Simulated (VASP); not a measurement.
# Electron bands of ZrO₂, by element

ZrO₂ (space group Fm3̄m, No. 225), with a = 5.143 Å. Computed with TB-mBJ in VASP (a plane-wave cutoff of 460 eV and 8 × 8 × 8 k-points). The size of the dots shows how much of each state lies on each element, as shares of the weight projected on atoms.

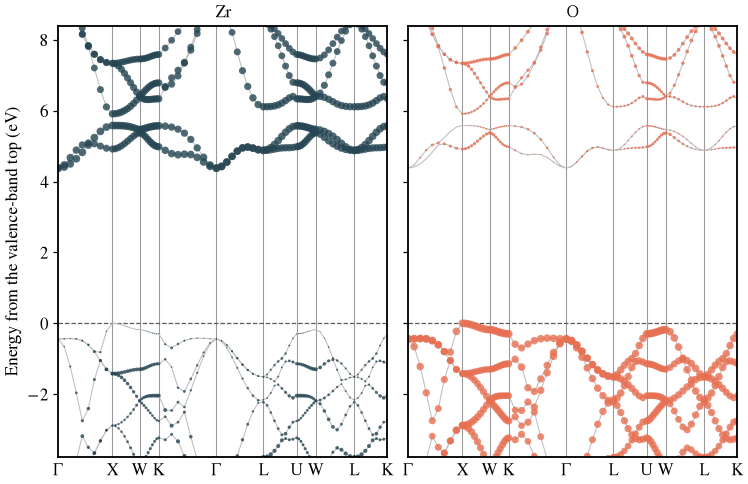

At the valence-band top, at X, nearly all of the weight lies on O. At the conduction-band bottom, at Γ, nearly all of the weight lies on Zr. Along this path the valence-band top lies at X and the conduction-band bottom at Γ. The gap between them is 4.38 eV and indirect; the smallest vertical gap is 4.82 eV, at Γ. Pure ZrO₂ takes this form only at high temperature.

The run (VASP, SCF and bands, TB-mBJ, ZrO2, 3 atoms, k-mesh 8×8×8, cutoff 460 eV) took 80 s on 4 MPI ranks of AMD EPYC 7R43 (Zen 3), shared host.
